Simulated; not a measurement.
# Ga_i (6-fold void) in GaN (P6_3mc), charge +2

How does the lattice of GaN (P6_3mc) respond to Ga_i (6-fold void) at charge +2, and which states lie at the filling edge? The model is a cell of 72 host atoms with 1 Ga put in.

Method: plane-wave PAW DFT, r2SCAN; relaxation and single points of a defect supercell at fixed charge in a uniform background.

In doubt: warnings of the run leave room for a lower electronic state, so energies may not be the lowest and differences between runs may mislead.

### Step 1. The structure

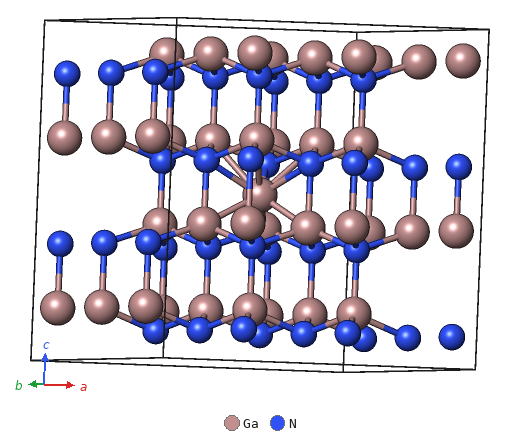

The cell as given, slightly off an axis (gallium pink, nitrogen blue). Bonds to atoms that aren't drawn are left out.

The cell holds 73 atoms: 37 Ga and 36 N. Cell: a = 9.550 Å, b = 9.550 Å, c = 10.368 Å, α = 90.0°, β = 90.0°, γ = 120.0°. It derives from GaN (space group P6_3mc). Nearest the centre at fractional (0.667, 0.667, 0.094): Ga73 at 0.00 Å, N68 at 2.08 Å, Ga70 at 2.08 Å, N60 at 2.08 Å, Ga62 at 2.08 Å, N36 at 2.08 Å, Ga38 at 2.08 Å, N71 at 2.45 Å. The cell carries charge +2.

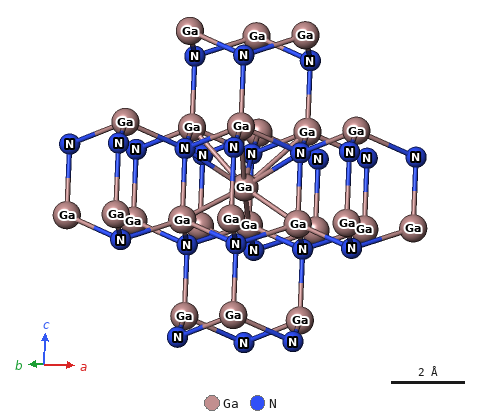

The atoms within 5 Å of the centre.

Coordinates:

```xyz
73
Lattice="9.5498 0.0000 0.0000 -4.7749 8.2704 0.0000 0.0000 0.0000 10.3677" Properties=species:S:1:pos:R:3 pbc="T T T"
Ga    1.5916    0.9189    2.5873
Ga    0.0000    1.8379    5.1792
N     1.5916    0.9189    4.5405
N     0.0000    1.8379    1.9486
Ga    1.5916    0.9189    7.7711
Ga    0.0000    1.8379   10.3630
N     1.5916    0.9189    9.7243
N     0.0000    1.8379    7.1324
Ga    0.0000    3.6757    2.5873
Ga   -1.5916    4.5947    5.1792
N     0.0000    3.6757    4.5405
N    -1.5916    4.5947    1.9486
Ga    0.0000    3.6757    7.7711
Ga   -1.5916    4.5947   10.3630
N     0.0000    3.6757    9.7243
N    -1.5916    4.5947    7.1324
Ga   -1.5916    6.4325    2.5873
Ga   -3.1833    7.3515    5.1792
N    -1.5916    6.4325    4.5405
N    -3.1833    7.3515    1.9486
Ga   -1.5916    6.4325    7.7711
Ga   -3.1833    7.3515   10.3630
N    -1.5916    6.4325    9.7243
N    -3.1833    7.3515    7.1324
Ga    4.7749    0.9189    2.5873
Ga    3.1833    1.8379    5.1792
N     4.7749    0.9189    4.5405
N     3.1833    1.8379    1.9486
Ga    4.7749    0.9189    7.7711
Ga    3.1833    1.8379   10.3630
N     4.7749    0.9189    9.7243
N     3.1833    1.8379    7.1324
Ga    3.1833    3.6757    2.5873
Ga    1.5916    4.5947    5.1792
N     3.1833    3.6757    4.5405
N     1.5916    4.5947    1.9486
Ga    3.1833    3.6757    7.7711
Ga    1.5916    4.5947   10.3630
N     3.1833    3.6757    9.7243
N     1.5916    4.5947    7.1324
Ga    1.5916    6.4325    2.5873
Ga    0.0000    7.3515    5.1792
N     1.5916    6.4325    4.5405
N     0.0000    7.3515    1.9486
Ga    1.5916    6.4325    7.7711
Ga    0.0000    7.3515   10.3630
N     1.5916    6.4325    9.7243
N     0.0000    7.3515    7.1324
Ga    7.9582    0.9189    2.5873
Ga    6.3665    1.8379    5.1792
N     7.9582    0.9189    4.5405
N     6.3665    1.8379    1.9486
Ga    7.9582    0.9189    7.7711
Ga    6.3665    1.8379   10.3630
N     7.9582    0.9189    9.7243
N     6.3665    1.8379    7.1324
Ga    6.3665    3.6757    2.5873
Ga    4.7749    4.5947    5.1792
N     6.3665    3.6757    4.5405
N     4.7749    4.5947    1.9486
Ga    6.3665    3.6757    7.7711
Ga    4.7749    4.5947   10.3630
N     6.3665    3.6757    9.7243
N     4.7749    4.5947    7.1324
Ga    4.7749    6.4325    2.5873
Ga    3.1833    7.3515    5.1792
N     4.7749    6.4325    4.5405
N     3.1833    7.3515    1.9486
Ga    4.7749    6.4325    7.7711
Ga    3.1833    7.3515   10.3630
N     4.7749    6.4325    9.7243
N     3.1833    7.3515    7.1324
Ga    3.1833    5.5136    0.9720
```

Screening for the image-charge correction: ε∞ = (5.83, 5.83, 6.02), ε0 = (10.10, 10.10, 11.19), computed on the host (DFPT, PBEsol, on the r2SCAN cell), and a cell off the functional's own equilibrium shifts the ionic part.

The cell's shortest repeat is 9.5 Å.

The run is spin-polarised, with the moment locked to 1 μB.

### Step 2. Geometry, r2SCAN

Each atom starts 0.05 Å or so off its site in a random direction: a symmetric start keeps its symmetry, and would miss off-centre moves and Jahn–Teller distortions. Forces are taken at one point at (¼, ¼, ¼). The cell holds 2 electrons fewer than the neutral one, with a uniform background that keeps it neutral on the whole. The electron count is odd, so at least one spin is unpaired; this run locks the moment at 1 μB.

The input, qp2_M1.relax/input.yaml:

```yaml
crystal:
  lattice:
    - [9.54981763, 0.0, 0.0]
    - [-4.77490882, 8.27038467, 0.0]
    - [0.0, 0.0, 10.36766323]
  atoms:
    - { symbol: Ga, position: [0.22222222, 0.11111111, 0.24955312] }
    - { symbol: Ga, position: [0.11111111, 0.22222222, 0.49955312] }
    - { symbol: "N", position: [0.22222222, 0.11111111, 0.43794688] }
    - { symbol: "N", position: [0.11111111, 0.22222222, 0.18794688] }
    - { symbol: Ga, position: [0.22222222, 0.11111111, 0.74955312] }
    - { symbol: Ga, position: [0.11111111, 0.22222222, 0.99955312] }
    - { symbol: "N", position: [0.22222222, 0.11111111, 0.93794688] }
    - { symbol: "N", position: [0.11111111, 0.22222222, 0.68794688] }
    - { symbol: Ga, position: [0.22222222, 0.44444444, 0.24955312] }
    - { symbol: Ga, position: [0.11111111, 0.55555556, 0.49955312] }
    - { symbol: "N", position: [0.22222222, 0.44444444, 0.43794688] }
    - { symbol: "N", position: [0.11111111, 0.55555556, 0.18794688] }
    - { symbol: Ga, position: [0.22222222, 0.44444444, 0.74955312] }
    - { symbol: Ga, position: [0.11111111, 0.55555556, 0.99955312] }
    - { symbol: "N", position: [0.22222222, 0.44444444, 0.93794688] }
    - { symbol: "N", position: [0.11111111, 0.55555556, 0.68794688] }
    - { symbol: Ga, position: [0.22222222, 0.77777778, 0.24955312] }
    - { symbol: Ga, position: [0.11111111, 0.88888889, 0.49955312] }
    - { symbol: "N", position: [0.22222222, 0.77777778, 0.43794688] }
    - { symbol: "N", position: [0.11111111, 0.88888889, 0.18794688] }
    - { symbol: Ga, position: [0.22222222, 0.77777778, 0.74955312] }
    - { symbol: Ga, position: [0.11111111, 0.88888889, 0.99955312] }
    - { symbol: "N", position: [0.22222222, 0.77777778, 0.93794688] }
    - { symbol: "N", position: [0.11111111, 0.88888889, 0.68794688] }
    - { symbol: Ga, position: [0.55555556, 0.11111111, 0.24955312] }
    - { symbol: Ga, position: [0.44444444, 0.22222222, 0.49955312] }
    - { symbol: "N", position: [0.55555556, 0.11111111, 0.43794688] }
    - { symbol: "N", position: [0.44444444, 0.22222222, 0.18794688] }
    - { symbol: Ga, position: [0.55555556, 0.11111111, 0.74955312] }
    - { symbol: Ga, position: [0.44444444, 0.22222222, 0.99955312] }
    - { symbol: "N", position: [0.55555556, 0.11111111, 0.93794688] }
    - { symbol: "N", position: [0.44444444, 0.22222222, 0.68794688] }
    - { symbol: Ga, position: [0.55555556, 0.44444444, 0.24955312] }
    - { symbol: Ga, position: [0.44444444, 0.55555556, 0.49955312] }
    - { symbol: "N", position: [0.55555556, 0.44444444, 0.43794688] }
    - { symbol: "N", position: [0.44444444, 0.55555556, 0.18794688] }
    - { symbol: Ga, position: [0.55555556, 0.44444444, 0.74955312] }
    - { symbol: Ga, position: [0.44444444, 0.55555556, 0.99955312] }
    - { symbol: "N", position: [0.55555556, 0.44444444, 0.93794688] }
    - { symbol: "N", position: [0.44444444, 0.55555556, 0.68794688] }
    - { symbol: Ga, position: [0.55555556, 0.77777778, 0.24955312] }
    - { symbol: Ga, position: [0.44444444, 0.88888889, 0.49955312] }
    - { symbol: "N", position: [0.55555556, 0.77777778, 0.43794688] }
    - { symbol: "N", position: [0.44444444, 0.88888889, 0.18794688] }
    - { symbol: Ga, position: [0.55555556, 0.77777778, 0.74955312] }
    - { symbol: Ga, position: [0.44444444, 0.88888889, 0.99955312] }
    - { symbol: "N", position: [0.55555556, 0.77777778, 0.93794688] }
    - { symbol: "N", position: [0.44444444, 0.88888889, 0.68794688] }
    - { symbol: Ga, position: [0.88888889, 0.11111111, 0.24955312] }
    - { symbol: Ga, position: [0.77777778, 0.22222222, 0.49955312] }
    - { symbol: "N", position: [0.88888889, 0.11111111, 0.43794688] }
    - { symbol: "N", position: [0.77777778, 0.22222222, 0.18794688] }
    - { symbol: Ga, position: [0.88888889, 0.11111111, 0.74955312] }
    - { symbol: Ga, position: [0.77777778, 0.22222222, 0.99955312] }
    - { symbol: "N", position: [0.88888889, 0.11111111, 0.93794688] }
    - { symbol: "N", position: [0.77777778, 0.22222222, 0.68794688] }
    - { symbol: Ga, position: [0.88888889, 0.44444444, 0.24955312] }
    - { symbol: Ga, position: [0.77777778, 0.55555556, 0.49955312] }
    - { symbol: "N", position: [0.88888889, 0.44444444, 0.43794688] }
    - { symbol: "N", position: [0.77777778, 0.55555556, 0.18794688] }
    - { symbol: Ga, position: [0.88888889, 0.44444444, 0.74955312] }
    - { symbol: Ga, position: [0.77777778, 0.55555556, 0.99955312] }
    - { symbol: "N", position: [0.88888889, 0.44444444, 0.93794688] }
    - { symbol: "N", position: [0.77777778, 0.55555556, 0.68794688] }
    - { symbol: Ga, position: [0.88888889, 0.77777778, 0.24955312] }
    - { symbol: Ga, position: [0.77777778, 0.88888889, 0.49955312] }
    - { symbol: "N", position: [0.88888889, 0.77777778, 0.43794688] }
    - { symbol: "N", position: [0.77777778, 0.88888889, 0.18794688] }
    - { symbol: Ga, position: [0.88888889, 0.77777778, 0.74955312] }
    - { symbol: Ga, position: [0.77777778, 0.88888889, 0.99955312] }
    - { symbol: "N", position: [0.88888889, 0.77777778, 0.93794688] }
    - { symbol: "N", position: [0.77777778, 0.88888889, 0.68794688] }
    - { symbol: Ga, position: [0.666667, 0.666667, 0.09375] }
  host:
    repeats: [3, 3, 2]
    atoms:
      - { symbol: Ga, position: [0.66666667, 0.33333333, 0.49910624] }
      - { symbol: Ga, position: [0.33333333, 0.66666667, 0.99910624] }
      - { symbol: "N", position: [0.66666667, 0.33333333, 0.87589376] }
      - { symbol: "N", position: [0.33333333, 0.66666667, 0.37589376] }
total_charge: 2
basis:
  ecutwfc: 500
  xc_grid: 2
hamiltonian:
  xc: r2scan
  pseudopotentials: { kind: paw, paw: { folder: soft_1 } }
kpoints:
  mp_grid: { grid: [1, 1, 1], shift: [0.25, 0.25, 0.25] }
magnetization:
  spin_polarized: true
  initial_magnetization: 1
  spin_locking: { lock_magnetization: hard }
scf:
  occupations: { method: fixed }
  max_iter: 100
output:
  forces: true
  charged_corrections:
    epsilon: [5.83, 5.83, 6.02]
    static_epsilon: [10.1, 10.1, 11.19]
    defect_position: [0.666667, 0.666667, 0.09375]
relax:
  f_tol: 0.02
  max_steps: 80
  random_displacement: { amplitude: 0.05, seed: 8973 }
checkpoint:
  write: "../qp2_M1.relax.run"
  compress: false
  write_wavefunctions: true
  write_every: 100000
```

The run is started by

```sh
dft run input.yaml --threads 8 --pin off --max-ram 15073MiB --backend cpu --events-out ev --progress --plain --runs-dir out
```

Numbers of over 12 decimals in the logs are rounded to 6 here.

The log of the run:

```text
[... repeated set-up lines and file paths are left out, and long positions are rounded to six places ...]
Warning: This run holds its total moment fixed (magnetization.spin_locking.lock_magnetization: hard) and mixes its density by anderson or broyden (scf.mixing.algorithm, typed or taken by auto). [...]
Engine: dft, aarch64-unknown-linux-gnu
Pseudopotentials: kind: paw
Pseudopotential: Ga, paw, valence charge 13, recommended cutoff 500 eV (meta_gga), soft_1/Ga.paw
Pseudopotential: N, paw, valence charge 5, recommended cutoff 500 eV (meta_gga), soft_1/N.paw
Functional definition: r2SCAN
  parameter k0 = 0.174
  parameter k1 = 0.065
  parameter a1 = 4.9479
  exchange = r2scan_x(k0 = k0, k1 = k1, a1 = a1)
  correlation = r2scan_c
Crystal: 73 atoms, lattice volume = 818.845 Å³
Basis set: ecut = 500 eV, 20899 PW (Γ), exchange–correlation on 144×144×160 points (8 copies of the dense FFT grid, shifted against one another)
Bands: 403, of which v1, the nominal top of the filled ones, is band 330 counted from 1 (329 counted from 0)
Symmetry: 1 space group operations
k-points: 1
Non-local potential: Ga, projectors of the file, l = 0: 2, l = 1: 2, l = 2: 3, l = 3: 1
Non-local potential: N, projectors of the file, l = 0: 2, l = 1: 2, l = 2: 1
PAW form: soft (Blöchl's): semilocal exchange-correlation on the pseudo side does not see the compensation charge
PAW frozen core: Ga, regenerated for the run's functional (the file was generated under x = pbe(κ = 0.804, μ = 0.219515), c = pbe(β = 0.066725))
PAW frozen core: N, regenerated for the run's functional (the file was generated under x = pbe(κ = 0.804, μ = 0.219515), c = pbe(β = 0.066725))
PAW one-centre angular grid: Ga, 590 points (default); XC on 160 Gauss nodes
PAW one-centre angular grid: N, 302 points (default); XC on 160 Gauss nodes
Initial density: superposition of atomic densities (chi_scale 0.1, normalization cell, long waves kept (reshape's long-wave potential 0.21 eV rms))
Starting moments: Σ|m| = 1 μB on 73 of 73 sites
Initial wavefunctions: pseudopotential atomic-orbital guess
Functional: x = r2scan, c = r2scan; τ floored in thin density (d = 2e-4 eV/Å³)
SCF iter   1: F=—  HF=-154173.509706 eV  |F-HF|=—  |Δ(HF+E_count)|=         —  Δρ=6.24e-2 (↑6.10e-2 ↓6.24e-2)  dr2=9.34e1  dr2_τ=2.48e0  dr2_m=1.23e-1  M=1.000 μB ∫|m|=1.114 μB  β_m=1.20  ethr=3.10e-3  ⟨swp⟩=5.0  Hψ=2151  notcnv=0  defer=142
preconditioner: auto → Resta (q_TF=auto, 2.631 Å⁻¹)  ε∞=4.4  [insulator: Δε(μ)=1.710 eV  Ē_g=18.136 eV  n_scr=236 (ndim 8)  ℏωp=33.3 eV  f_vac=0.000  ε∞_Penn≈4.4]
spin=Collinear: Resta preconditioning applied to the charge; magnetization (m = ρ↑ − ρ↓) channel mixes plain (no charge-response kernel on spin).
SCF iter   2: F=—  HF=-154156.904977 eV  |F-HF|=—  |Δ(HF+E_count)|=    1.66e1  Δρ=3.95e-2 (↑3.95e-2 ↓3.91e-2)  dr2=3.46e1  dr2_τ=1.27e-1  dr2_m=1.80e-3  M=1.000 μB ∫|m|=1.268 μB  β_m=1.20  ethr=3.10e-3  ⟨swp⟩=2.0  Hψ=1517  notcnv=0  defer=138  κ⁻¹=1.0e0(r=1)
SCF iter   3: F=—  HF=-154153.244268 eV  |F-HF|=—  |Δ(HF+E_count)|=    3.66e0  Δρ=1.72e-2 (↑1.68e-2 ↓1.72e-2)  dr2=5.49e0  dr2_τ=3.02e-2  dr2_m=2.66e-3  M=1.000 μB ∫|m|=1.278 μB  β_m=1.20  ethr=3.10e-3  ⟨swp⟩=2.0  Hψ=1318  notcnv=0  defer=142  κ⁻¹=7.6e-2(r=2)
SCF iter   4: F=—  HF=-154152.900705 eV  |F-HF|=—  |Δ(HF+E_count)|=   3.44e-1  Δρ=9.06e-3 (↑9.06e-3 ↓8.93e-3)  dr2=1.63e0  dr2_τ=1.48e-2  dr2_m=6.93e-4  M=1.000 μB ∫|m|=1.251 μB  β_m=1.20  ethr=8.33e-4  ⟨swp⟩=2.0  Hψ=885  notcnv=0  defer=142  κ⁻¹=1.1e-2(r=3)
SCF iter   5: F=—  HF=-154152.778447 eV  |F-HF|=—  |Δ(HF+E_count)|=   1.22e-1  Δρ=2.71e-3 (↑2.71e-3 ↓2.45e-3)  dr2=1.11e-1  dr2_τ=6.36e-4  dr2_m=1.01e-3  M=1.000 μB ∫|m|=1.234 μB  β_m=1.20  ethr=2.47e-4  ⟨swp⟩=3.5  Hψ=1333  notcnv=0  defer=143  κ⁻¹=3.8e-4(r=4)
[...]
Magnetization: 1.0000 μB (330.0000 up, 329.0000 down)
Absolute magnetization: 1.2045 μB (∫|ρ↑−ρ↓|, with the PAW one-centre terms)
Spin contamination: 0.0040 ħ² per cell (⟨S²⟩ above its minimum at these occupations)
Per-site moments (μB) at R_I (Å): [(-8.542785724296404e-5, 0.798881), (0.000172272, 0.801093), (0.000418139, 0.800417), [... 70 left out ...]
Free energy (F): -154158.015093 eV
Harris-Foulkes:  -154158.015093 eV  (|F-HF|=2.10e-8)
Internal energy: -154158.015093 eV  (E = F + TS)
E sigma→0 (E₀):  -154158.015093 eV
Fermi energy:    11.644380 (↑ 11.644380, ↓ 9.425516) eV
--- Per-component energies (eV) ---
  E_band       = -420.611000
  E_kinetic    = 8759.777992
  E_local      = -51901.215426  (includes V_loc(G=0)·N_el)
  E_nonlocal   = -2001.684611
  E_hartree    = 33110.513159
  E_xc         = -4217.338507
  E_vxc        = -5082.629605  (∫ρ·V_xc dr)
  E_paw        = -79094.174565  (= ΣΔE_a)
  E_vpaw       = -16692.528400  (= ΣTr[D̂ρ^β])
  E_aug_tail   = 0.001048  (compensation charges beyond the density's cutoff)
  E_vtau       = 276.642073  (kinetic-family band-sum trace: ∫τ·v_τ [+ j·A + Jᵃ·Aᵃ] dr)
  E_ewald      = -58788.666433
  E_core_change = -25.227750  (= ΣΔE_core)
  E_smearing   = -0.000000  (= −TS)
  E_closure    = 0.000000  (closes the sum)
  E_deformation_potential = 36.924281  (in the stress; not in F)
  Σ components = -154158.015093   (vs F -154158.015093, Δ=0.00e0)
--- Forces (eV/Å), atoms counted from 1 ---
  atom   1  Ga    -0.00266406     0.00470325    -0.00049229
  atom   2  Ga     0.00082594    -0.00166155    -0.00302694
  [... 33 atoms left out ...]
  atom  36  N      0.00534939    -0.00233157    -0.00331460
  [... 1 atom left out ...]
  atom  38  Ga     0.00879826    -0.00129840    -0.00146751
  [... 2 atoms left out ...]
  atom  41  Ga     0.00340243     0.00039639     0.00779349
  [... 18 atoms left out ...]
  atom  60  N      0.00640858    -0.00645216     0.00736575
  [... 1 atom left out ...]
  atom  62  Ga    -0.00251235    -0.00348140     0.00494272
  [... 2 atoms left out ...]
  atom  65  Ga    -0.00958339     0.00400361     0.00199235
  [... 2 atoms left out ...]
  atom  68  N      0.00172435     0.00126459    -0.00599888
  [... 1 atom left out ...]
  atom  70  Ga     0.00123075    -0.00539929    -0.00832759
  atom  71  N     -0.00581597     0.00216587    -0.00169472
  [... 1 atom left out ...]
  atom  73  Ga    -0.00242479     0.00156894     0.00436343
  max |Σ_I F_I| component: 5.14e-3 eV/Å
--- Charged-cell corrections in eV (Makov–Payne, q = +2.000 e, ε = [10.100, 10.100, 11.190]) ---
  F (periodic)     = -154158.015093  (uncorrected; the corrections below are reported, never added to it)
  E_corr1          = +0.839508  (monopole, q²α_M/2ε̄L, of the cell on which ε is isotropic)
  F Makov-Payne    = -154157.175585  (F + E_corr1; no measured alignment; for a localised charge, not one spread in a band: unchecked)
  no potential alignment in this run, which stands beside a crystal: run the host's input off dft write-host-input, and read the two finished runs by dft place-levels (neither reads a slab, a wire or a sheet, whose cell leaves a vacuum)
--- Band table (eV) ---
  k-point 0 ↑: bands = ["-7.1662", "-6.8706", "-6.7853", "-6.7178", [... 395 left out ...] "18.9134", "18.9659", "19.0767", "19.1407"]
  k-point 0 ↓: bands = ["-7.0884", "-6.8396", "-6.7597", "-6.6836", [... 395 left out ...] "18.9277", "18.9954", "19.1226", "19.1737"]
--- Relaxed structure (6 steps of the walk, 6 accepted, 0 SCFs on fresh bases) ---
  F+E_penalty+E_count = -154158.01509325 eV   max|allowed force component| = 9.558e-3 eV/Å
  atoms:
    - { symbol: Ga, position: [0.222488, 0.110930, 0.250311] }
    - { symbol: Ga, position: [0.111396, 0.222159, 0.499130] }
    [... 33 atoms left out ...]
    - { symbol: N, position: [0.448054, 0.557144, 0.194131] }
    [... 1 atom left out ...]
    - { symbol: Ga, position: [0.435608, 0.551406, 0.979502] }
    [... 2 atoms left out ...]
    - { symbol: Ga, position: [0.545526, 0.787865, 0.265779] }
    [... 18 atoms left out ...]
    - { symbol: N, position: [0.776132, 0.557186, 0.193717] }
    [... 1 atom left out ...]
    - { symbol: Ga, position: [0.781933, 0.551535, 0.979127] }
    [... 2 atoms left out ...]
    - { symbol: Ga, position: [0.910020, 0.787807, 0.265700] }
    [... 2 atoms left out ...]
    - { symbol: N, position: [0.776376, 0.885347, 0.194434] }
    [... 1 atom left out ...]
    - { symbol: Ga, position: [0.782174, 0.897899, 0.979451] }
    - { symbol: N, position: [0.894957, 0.781097, 0.931770] }
    [... 1 atom left out ...]
    - { symbol: Ga, position: [0.666847, 0.666853, 0.121791] }
[key lines of the parts left out:]
SCF converged after 2 iterations
```

Elapsed: 4.7 min, on 8 threads of Arm Neoverse V1, shared host; peak memory 5.1 GiB; 36 min of CPU time.

[end of part 1 of 2]

[Logs are printed without paths, hosts, clocks, repeated set-up lines and the standing remarks that a program may print on its own settings, such as how far it seeks lower states.]

[Hosts, paths, dates, database ids (printed as entryN), source tags and the programs' standing remarks are cut or masked in the printed files.]

[A defect's name tells the site on which it was built; relaxed atoms can leave that site.]

[For some hosts the program warned that the k-mesh of the response run may be too coarse for force constants and the static dielectric constant; such warnings are not shown here.]
